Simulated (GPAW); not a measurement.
CsHF2 (I4/mcm), F K edge of atom 3, with 1 H at 1.14 Å and 4 Cs at 3.08 Å (5-fold, site symmetry m2m). Method: GPAW, LDA, full core hole (charged cell), 8-atom cell with 5.8 Å between holes, 5×5×5 k points, dipole transitions, Gaussian full width 0.9 eV up to 4 eV, rising linearly to 3.5 eV at 25 eV.

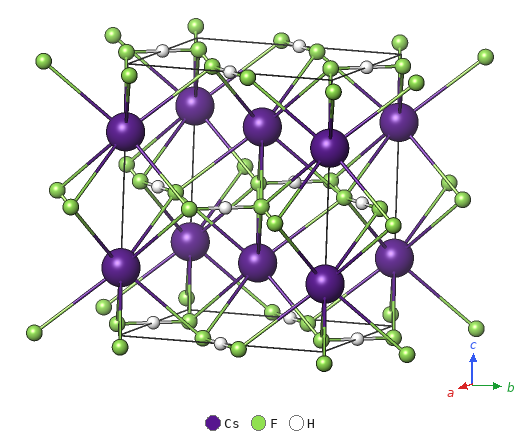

The structure (caesium purple, fluorine green, hydrogen white). Some periodic images of atoms are drawn too.

```xyz
8
Lattice="-3.0563 3.0563 3.8888 3.0563 -3.0563 3.8888 3.0563 3.0563 -3.8888" Properties=species:S:1:pos:R:3 pbc="T T T"
Cs    0.0000    0.0000    1.9444
Cs    0.0000    0.0000    5.8332
F     2.2495    0.8068    0.0000
F     0.8068    3.8631    0.0000
F     0.8068    2.2495    3.8888
F     2.2495   -0.8068    3.8888
H     3.0563    0.0000    0.0000
H     0.0000    3.0563    0.0000
```

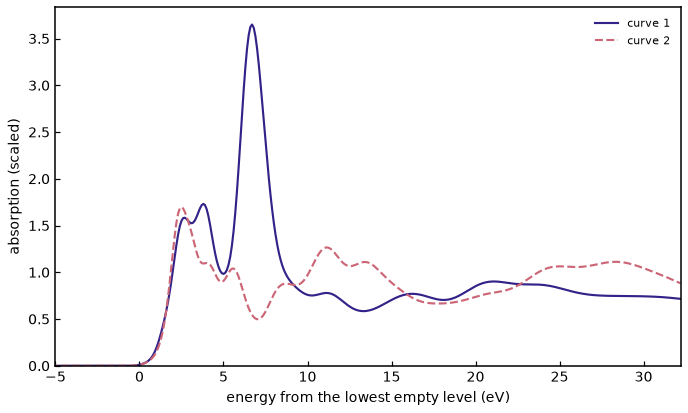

Energy from the lowest empty level; a common scale on which the isotropic spectrum has a mean of 1 over the first 20 eV.

Question: The curves are for the electric vector along different Cartesian axes of the cell as given, averaged over the symmetry-equivalent atoms. Which is which?

Curve 1: along x (⊥ c) (the other in-plane axis gives the same curve within 3 %), main maxima 3.8 eV (1.73), 6.7 eV (3.65) and 21.1 eV (0.90). Curve 2: along z (c), main maxima 2.5 eV (1.70), 11.1 eV (1.27) and 13.4 eV (1.11). A K edge sees empty p states on the absorber. Each direction probes the empty orbitals that point along it. The holes are only 5.8 Å apart, so the shape is probably not converged with cell size; no larger cell was run here. The mesh is coarse (0.29 Å⁻¹ between points), so small maxima may be mesh ripples.

Run times and hardware (GPAW, LDA, CsHF2, 8 atoms, cutoff 500 eV), all on 4 MPI ranks of Intel Xeon Platinum 8488C (Sapphire Rapids), shared host:

| run | k-mesh | spectrum's k-mesh | empty bands | core hole | wall time |
| --- | --- | --- | --- | --- | --- |
| SCF | 6×6×6 | – | – | – | 28 s |
| core-level spectrum | 4×4×4 | 5×5×5 | 89 | FCH | 50 s |

[Banner, clock and machine lines of the logs are left out without a mark of their own.]

[Logs are printed without paths, hosts, clocks, repeated set-up lines and the standing remarks that a program may print on its own settings, such as how far it seeks lower states.]

[Hosts, paths, dates, database ids (printed as entryN), source tags and the programs' standing remarks are cut or masked in the printed files.]

[Lists of maxima count a maximum above −3 eV only where it reaches 4 % of the highest in the window and stands out from its surroundings by 2 % of it (1.5 % where it reaches 55 %); shoulders and weaker maxima are passed over, and of the rest the first, up to two pre-edge ones and the few strongest are named.]
